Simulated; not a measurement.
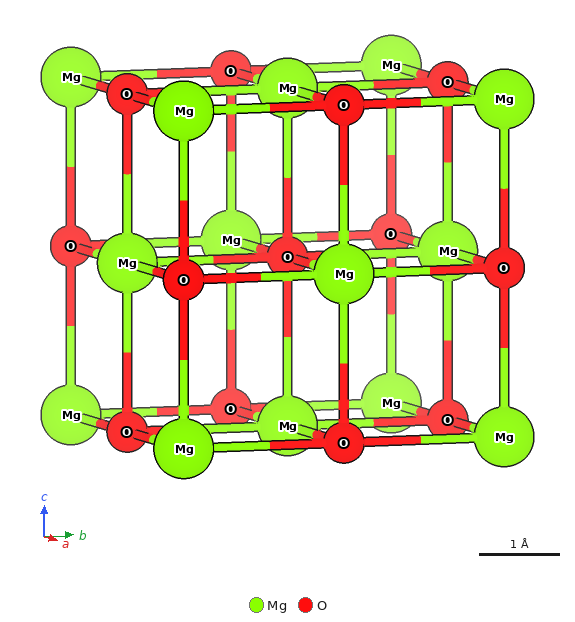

Fig. 1: The structure (ball-and-stick view of the cell 4 times as large as that of the calculation, set on its symmetry axes, seen slightly off an axis). An atom can appear more than once, as a periodic image. Near neighbours in the periodic cell (some may lie outside the picture): Mg has 6 O at 2.14 Å; O has 6 Mg at 2.14 Å.

**MgO: single-point calculation**

MgO (Fm-3m, 2 atoms in the cell), computed with DFT PBEsol, scalar-relativistic, plane waves, PAW, PAW set soft_1, no spin polarisation.

The structure derives from an entry of the Crystallography Open Database.

Input:
```yaml
crystal:
  lattice:
    - [0.0, 2.13515, 2.13515]
    - [2.13515, 0.0, 2.13515]
    - [2.13515, 2.13515, 0.0]
  atoms:
    - { symbol: Mg, position: [0.0, 0.0, 0.0] }
    - { symbol: O, position: [0.5, 0.5, 0.5] }
basis:
  ecutwfc: 420
kpoints:
  mp_grid: { grid: [8, 8, 8] }
hamiltonian:
  xc: pbesol
  pseudopotentials: { kind: paw, paw: { folder: soft_1 } }
scf:
  occupations: { method: gaussian, width: 0.1 }
output:
  forces: true
  stress: true
  eigenvalues: true
```

Launched with:
```bash
dft run input.yaml --threads 1 --pin off --max-ram 3072MiB --backend cpu --events-out ev --progress --plain --runs-dir out
```

Log:
```
Warning: [file] the record states the generating functional pbe (its physics header spells it `PBE`), which answers neither for hamiltonian.xc's functional nor for the pbesol family's — results may be inconsistent (PPs are generated against a specific XC)
Warning: [file] the record states the generating functional pbe (its physics header spells it `PBE`), which answers neither for hamiltonian.xc's functional nor for the pbesol family's — results may be inconsistent (PPs are generated against a specific XC)
Engine: dft, x86_64-unknown-linux-gnu
Pseudopotentials: kind: paw
Pseudopotential: Mg, paw, valence charge 10, recommended cutoff 420 eV (normal), [file]
Pseudopotential: O, paw, valence charge 6, recommended cutoff 420 eV (normal), [file]
Functional definition: PBEsol
  exchange = pbesol_x
  correlation = pbesol_c
Crystal: 2 atoms, lattice volume = 19.468 Å³
Basis set: ecut = 420 eV, 339 PW (Γ), exchange–correlation on 48×48×48 points (8 copies of the dense FFT grid, shifted against one another)
Bands: 12, of which v1, the nominal top of the filled ones, is band 8 counted from 1 (7 counted from 0)
Symmetry: 48 space group operations
Space group: Fm-3m (ITA 225), of the structure as read, at distance tolerance 2.7e-5 Å
k-points: 29 of 512
Non-local potential: Mg, projectors of the file, l = 0: 3, l = 1: 2, l = 2: 1
Non-local potential: O, projectors of the file, l = 0: 2, l = 1: 2, l = 2: 1
PAW form: soft (Blöchl's): semilocal exchange-correlation on the pseudo side does not see the compensation charge
PAW frozen core: Mg, regenerated for the run's functional, and the local potential with it (the file was generated under x = pbe(κ = 0.804, μ = 0.2195149727645171), c = pbe(β = 0.06672455060314922))
PAW frozen core: O, regenerated for the run's functional, and the local potential with it (the file was generated under x = pbe(κ = 0.804, μ = 0.2195149727645171), c = pbe(β = 0.06672455060314922))
PAW one-centre angular grid: Mg, 110 points (default); XC on 64 Gauss nodes
PAW one-centre angular grid: O, 110 points (default); XC on 64 Gauss nodes
Initial density: superposition of atomic densities (chi_scale 0.1, normalization cell, long waves kept (reshape's long-wave potential 0.00 eV rms))
Initial wavefunctions: pseudopotential atomic-orbital guess
Functional: x = pbesol(κ = 0.804, μ = 0.12345679012345678), c = pbesol(β = 0.046)
SCF iter   1: F=—  HF=-2475.873138 eV  |F-HF|=—  |Δ(HF+E_count)|=         —  Δρ=7.17e-2  dr2=4.95e-1  ethr=3.10e-3  ⟨swp⟩=5.8  Hψ=2095  notcnv=0
preconditioner: auto → none  [insulator: Δε(μ)=3.858 eV  Ē_g=17.684 eV  σ=0.100 eV  W_gap=1.00  n_scr=8 (ndim 8)  ℏωp=23.8 eV  f_vac=0.000  D(μ)=0.00/eV (n_scr^D=0)  ε∞_Penn≈2.8]
SCF iter   2: F=—  HF=-2475.823583 eV  |F-HF|=—  |Δ(HF+E_count)|=   4.96e-2  Δρ=2.66e-2  dr2=7.79e-2  ethr=3.09e-3  ⟨swp⟩=2.7  Hψ=764  notcnv=0
SCF iter   3: F=—  HF=-2475.857989 eV  |F-HF|=—  |Δ(HF+E_count)|=   3.44e-2  Δρ=5.05e-3  dr2=3.77e-3  ethr=4.87e-4  ⟨swp⟩=2.8  Hψ=616  notcnv=0
SCF iter   4: F=—  HF=-2475.860468 eV  |F-HF|=—  |Δ(HF+E_count)|=   2.48e-3  Δρ=3.69e-4  dr2=2.00e-5  ethr=2.36e-5  ⟨swp⟩=2.5  Hψ=521  notcnv=0
SCF iter   5: F=—  HF=-2475.860465 eV  |F-HF|=—  |Δ(HF+E_count)|=   2.56e-6  Δρ=7.37e-5  dr2=6.19e-7  ethr=1.25e-7  ⟨swp⟩=2.1  Hψ=517  notcnv=0
SCF iter   6: F=-2475.860465 eV  HF=-2475.860465 eV  |F-HF|=1.18e-9  |Δ(HF+E_count)|=   1.91e-7  Δρ=4.98e-6  dr2=1.85e-9  ethr=6.25e-10  ⟨swp⟩=5.9  Hψ=1656  notcnv=0
SCF 1 converged in 6 iterations: F = -2475.860465 eV  dr2 = 1.85e-9
  greatest PAW one-centre occupation: 1.000 electrons in one spin orbital (limit 2), on the Mg atom at site 0 (counted from 0), in its partial waves of l = 0
SCF converged after 6 iterations
Free energy (F): -2475.860465 eV
Harris-Foulkes:  -2475.860465 eV  (|F-HF|=1.18e-9)
Internal energy: -2475.860465 eV  (E = F + TS)
E sigma→0 (E₀):  -2475.860465 eV
Fermi energy:    9.565743 eV
--- Per-component energies (eV) ---
  E_band       = -301.674710
  E_kinetic    = 241.576587
  E_local      = -1717.363090  (includes V_loc(G=0)·N_el)
  E_nonlocal   = 247.570960
  E_hartree    = 569.388073
  E_xc         = -98.982495
  E_vxc        = -127.479676  (∫ρ·V_xc dr)
  E_paw        = -446.362913  (= ΣΔE_a)
  E_vpaw       = -84.757876  (= ΣTr[D̂ρ^β])
  E_aug_tail   = 0.000677  (compensation charges beyond the density's cutoff)
  E_ewald      = -1271.782415
  E_core_change = 0.094150  (= ΣΔE_core)
  E_smearing   = -0.000000  (= −TS)
  E_closure    = -0.000000  (closes the sum)
  Σ components = -2475.860465   (vs F -2475.860465, Δ=0.00e0)
--- Forces (eV/Å), atoms counted from 1 ---
  atom   1  Mg    -0.00000000     0.00000000     0.00000000
  atom   2  O      0.00000000    -0.00000000    -0.00000000
  max |Σ_I F_I| component: 2.15e-29 eV/Å
--- Stress (GPa, compression-positive) ---
       -5.684231       0.000000      -0.000000
       -0.000000      -5.684231      -0.000000
        0.000000       0.000000      -5.684231
  P = ⅓ Tr σ = -5.6842 GPa (-56.842 kbar)
--- Band table (eV; the first three rows and the last of 29) ---
  k-point 0: bands = ["-64.5509", "-31.4697", "-31.4697", "-31.4697", "-9.5469", "7.4376", "7.4376", "7.4376", "11.6913", "22.8590", "22.8590", "22.8590"]
  k-point 1: bands = ["-64.5498", "-31.4808", "-31.4708", "-31.4708", "-9.3874", "6.4836", "7.3403", "7.3403", "12.6160", "21.1692", "23.1914", "23.1914"]
  k-point 2: bands = ["-64.5472", "-31.5075", "-31.4735", "-31.4735", "-8.9749", "4.8253", "7.1179", "7.1179", "14.0652", "19.5938", "23.6164", "23.6164"]
  k-point 28: bands = ["-64.5411", "-31.5144", "-31.5144", "-31.4966", "-8.0328", "4.5849", "4.5849", "5.7238", "18.6647", "18.6647", "19.0268", "22.3113"]
```

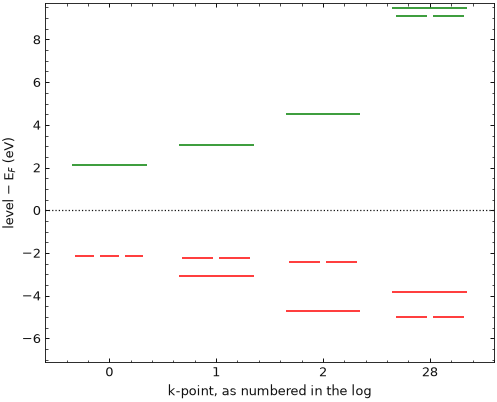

Fig. 2: Kohn–Sham levels near the Fermi level (dotted) at the few k-points that the log prints; levels within 0.02 eV of each other stand side by side. Among these points the highest filled and lowest empty levels are 4.25 eV apart, which is the gap on the mesh.

Summary:

```csv
quantity,value
outcome,converged
space group (tolerance 0.01 Å),Fm-3m (225)
electrons treated,16
free energy,−2475.8605 eV
Fermi energy,9.566 eV
gap on the k-point mesh,4.25 eV
pressure,−5.68 GPa
largest force (length of the vector),under 0.001 eV/Å
hardware,"1 thread of AMD EPYC (Zen 5), 32 GiB of memory available, shared host"
peak memory,0.31 GiB
```

Notes:

Warnings of the run: the PAW datasets were made with another functional. The cell is under a tension of 5.7 GPa at this level, so it is not at its equilibrium volume.

Time and hardware: the PBEsol single point behind this (2 atoms in its input) took 0.29 s (wall time) on one thread of AMD EPYC 9R45 (Zen 5). The machine was shared, so the time is rough. The program was a development build.
